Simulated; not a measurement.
# C (Fd-3m): the host for defect calculations, part 2 of 2

Aim: the runs on the perfect crystal C (Fd-3m) that a defect calculation needs first.

Plane-wave PAW DFT, PBEsol; relaxation of the host's cell and atoms; PAW set soft_1 (the session's first sound run).

So far. Step 3 (Dielectric tensors of the host): The electronic dielectric tensor is isotropic, 5.87. The static dielectric tensor is isotropic, 5.87.

### 5. Defect free supercell at the zone centre

Level of this step: plane-wave PAW DFT, PBEsol; single point of the defect-free host, a test of the k-point sampling; PAW set soft_1.

System of this step: C (Fd-3m). The cell holds 128 atoms: 128 C. Its edges and angles: a = 10.052 Å, b = 10.052 Å, c = 10.052 Å, α = 60.0°, β = 60.0°, γ = 60.0°.

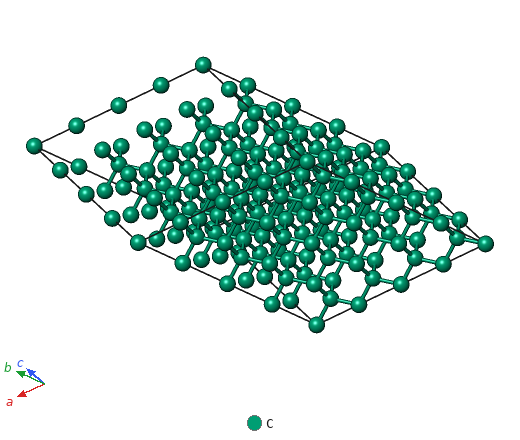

The cell of this step (carbon teal). Bonds to atoms that aren't drawn are left out. Some periodic images of atoms are drawn too.

Contents of pristine.sampling_gamma/input.yaml:

```yaml
crystal:
  lattice:
    - [0.0, 7.1075238969, 7.1075238969]
    - [7.1075238969, 0.0, 7.1075238969]
    - [7.1075238969, 7.1075238969, 0.0]
  atoms:
    - { symbol: C, position: [0.0, 0.0, 0.0] }
    - { symbol: C, position: [0.0625, 0.0625, 0.0625] }
    - { symbol: C, position: [0.0, 0.0, 0.25] }
    - { symbol: C, position: [0.0625, 0.0625, 0.3125] }
    - { symbol: C, position: [0.0, 0.0, 0.5] }
    - { symbol: C, position: [0.0625, 0.0625, 0.5625] }
    - { symbol: C, position: [0.0, 0.0, 0.75] }
    - { symbol: C, position: [0.0625, 0.0625, 0.8125] }
    - { symbol: C, position: [0.0, 0.25, 0.0] }
    - { symbol: C, position: [0.0625, 0.3125, 0.0625] }
    - { symbol: C, position: [0.0, 0.25, 0.25] }
    - { symbol: C, position: [0.0625, 0.3125, 0.3125] }
    - { symbol: C, position: [0.0, 0.25, 0.5] }
    - { symbol: C, position: [0.0625, 0.3125, 0.5625] }
    - { symbol: C, position: [0.0, 0.25, 0.75] }
    - { symbol: C, position: [0.0625, 0.3125, 0.8125] }
    - { symbol: C, position: [0.0, 0.5, 0.0] }
    - { symbol: C, position: [0.0625, 0.5625, 0.0625] }
    - { symbol: C, position: [0.0, 0.5, 0.25] }
    - { symbol: C, position: [0.0625, 0.5625, 0.3125] }
    - { symbol: C, position: [0.0, 0.5, 0.5] }
    - { symbol: C, position: [0.0625, 0.5625, 0.5625] }
    - { symbol: C, position: [0.0, 0.5, 0.75] }
    - { symbol: C, position: [0.0625, 0.5625, 0.8125] }
    - { symbol: C, position: [0.0, 0.75, 0.0] }
    - { symbol: C, position: [0.0625, 0.8125, 0.0625] }
    - { symbol: C, position: [0.0, 0.75, 0.25] }
    - { symbol: C, position: [0.0625, 0.8125, 0.3125] }
    - { symbol: C, position: [0.0, 0.75, 0.5] }
    - { symbol: C, position: [0.0625, 0.8125, 0.5625] }
[... 92 atom lines left out ...]
    - { symbol: C, position: [0.75, 0.75, 0.25] }
    - { symbol: C, position: [0.8125, 0.8125, 0.3125] }
    - { symbol: C, position: [0.75, 0.75, 0.5] }
    - { symbol: C, position: [0.8125, 0.8125, 0.5625] }
    - { symbol: C, position: [0.75, 0.75, 0.75] }
    - { symbol: C, position: [0.8125, 0.8125, 0.8125] }
basis:
  ecutwfc: 420
  xc_grid: 2
hamiltonian:
  xc: pbesol
  pseudopotentials: { kind: paw, paw: { folder: soft_1 }, xc_functional: pbe }
kpoints:
  mp_grid: { grid: [1, 1, 1] }
scf:
  occupations: { method: fermi_dirac, width: 0.01 }
  max_iter: 100
  lower_state_search: "off"
checkpoint:
  write: "../pristine.sampling_gamma.run"
  compress: false
  write_wavefunctions: false
  write_every: 100000
```

Run with:

```
$ dft run input.yaml --threads 32 --pin off --max-ram 84787MiB --backend cuda --events-out ev --progress --plain --runs-dir out --max-vram 78GiB
```

Numbers of over 12 decimals in the logs are rounded to 6 here.

Output:

```text
[...]
GPU FFT provider: cuFFT
GPU libraries: cuBLAS 13.8.1, cuFFT 12.4.0, cuSOLVER 12.3.2
[...]
Crystal: 128 atoms, lattice volume = 718.100 Å³
Basis set: ecut = 420 eV, 14163 PW (Γ), exchange–correlation on 144×144×144 points (8 copies of the dense FFT grid, shifted against one another)
Bands: 384, of which v1, the nominal top of the filled ones, is band 256 counted from 1 (255 counted from 0)
Symmetry: 3072 space group operations
[...]
k-points: 1
[...]
GPU buffer pool allocated for 373248 grid points (all kernels)
[...]
SCF iter   1: F=—  HF=-31603.757671 eV  |Δ(HF+E_count)|=         —  Δρ=1.41e-1  dr2=9.94e1  Hψ=1537
[...]
SCF iter   4: F=—  HF=-31564.859962 eV  |Δ(HF+E_count)|=   1.16e-1  Δρ=5.46e-4  dr2=1.13e-3  Hψ=628
automatic band count: iteration 4 solves 297 bands in place of 384: the levels show a gap, and the empty bands left out lie too high to hold charge; the band table lists the bands solved (type scf.n_extra_bands for more)
SCF iter   5: F=—  HF=-31564.861557 eV  |Δ(HF+E_count)|=   1.60e-3  Δρ=7.98e-5  dr2=1.54e-5  Hψ=485
[...]
SCF iter   7: F=-31564.862319 eV  HF=-31564.862319 eV  |Δ(HF+E_count)|=   5.05e-8  Δρ=2.50e-7  dr2=1.04e-10  Hψ=738
SCF 1 converged in 7 iterations: F = -31564.862319 eV  dr2 = 1.04e-10
[...]
SCF converged after 7 iterations
Free energy (F): -31564.862319 eV
[...]
Internal energy: -31564.862319 eV  (E = F + TS)
E sigma→0 (E₀):  -31564.862319 eV
Fermi energy:    15.731142 eV
[...]
```

Run time: 1.1 s. Hardware: 1 × NVIDIA GB200 with 32 threads of Arm Neoverse V2, shared host; peak memory 1.1 GiB; 2.3 s of CPU time.

### 6. Defect free supercell at the quarter point

The supercell is run at one point off the zone centre, to see how far that sampling misses the dense mesh.

pristine.sampling_quarter/input.yaml, as its differences from pristine.sampling_gamma/input.yaml of step 5:

```diff
@@ -50,3 +50,3 @@
 kpoints:
-  mp_grid: { grid: [1, 1, 1] }
+  mp_grid: { grid: [1, 1, 1], shift: [0.25, 0.25, 0.25] }
 scf:
@@ -56,3 +56,3 @@
 checkpoint:
-  write: "../pristine.sampling_gamma.run"
+  write: "../pristine.sampling_quarter.run"
   compress: false
```

Output:

```text
[...]
GPU FFT provider: cuFFT
GPU libraries: cuBLAS 13.8.1, cuFFT 12.4.0, cuSOLVER 12.3.2
[...]
Crystal: 128 atoms, lattice volume = 718.100 Å³
Basis set: ecut = 420 eV, 14163 PW (Γ), exchange–correlation on 144×144×144 points (8 copies of the dense FFT grid, shifted against one another)
Bands: 384, of which v1, the nominal top of the filled ones, is band 256 counted from 1 (255 counted from 0)
Symmetry: 768 space group operations
k-points: 1
[...]
GPU buffer pool allocated for 373248 grid points (all kernels)
[...]
SCF iter   1: F=—  HF=-31607.347646 eV  |Δ(HF+E_count)|=         —  Δρ=1.40e-1  dr2=9.76e1  Hψ=1670
[...]
SCF iter   7: F=-31569.309446 eV  HF=-31569.309446 eV  |Δ(HF+E_count)|=   7.28e-8  Δρ=2.33e-7  dr2=8.42e-11  Hψ=822
SCF 1 converged in 7 iterations: F = -31569.309446 eV  dr2 = 8.42e-11
[...]
SCF converged after 7 iterations
Free energy (F): -31569.309446 eV
[...]
Internal energy: -31569.309446 eV  (E = F + TS)
E sigma→0 (E₀):  -31569.309446 eV
Fermi energy:    15.700143 eV
[...]
```

Run time: 1.6 s. Hardware: 1 × NVIDIA GB200 with 32 threads; peak memory 1.2 GiB.

### 7. Results

- primitive cell vectors, lengths: 2.513, 2.513, 2.513 Å
- electronic dielectric constant: 5.87
- static dielectric constant: 5.87
- gap on the k-mesh of the response run (PBEsol): 4.03 eV
- energy an atom at the zone centre alone less that on the dense mesh: 0.068 eV
- energy an atom at one point at (¼, ¼, ¼) less that on the dense mesh: 0.034 eV

**Reading.** Step 2: The cell shrank by 0.5 % in volume. The k-mesh can miss the band edges, so this gap is an upper bound at this level. All at zero temperature.

[Logs are printed without paths, hosts, clocks, repeated set-up lines and the standing remarks that a program may print on its own settings, such as how far it seeks lower states.]

[Hosts, paths, dates, database ids (printed as entryN), source tags and the programs' standing remarks are cut or masked in the printed files.]

[Runs of the host that timed out are not shown.]

[For some hosts the program warned that the k-mesh of the response run may be too coarse for force constants and the static dielectric constant; such warnings are not always shown.]
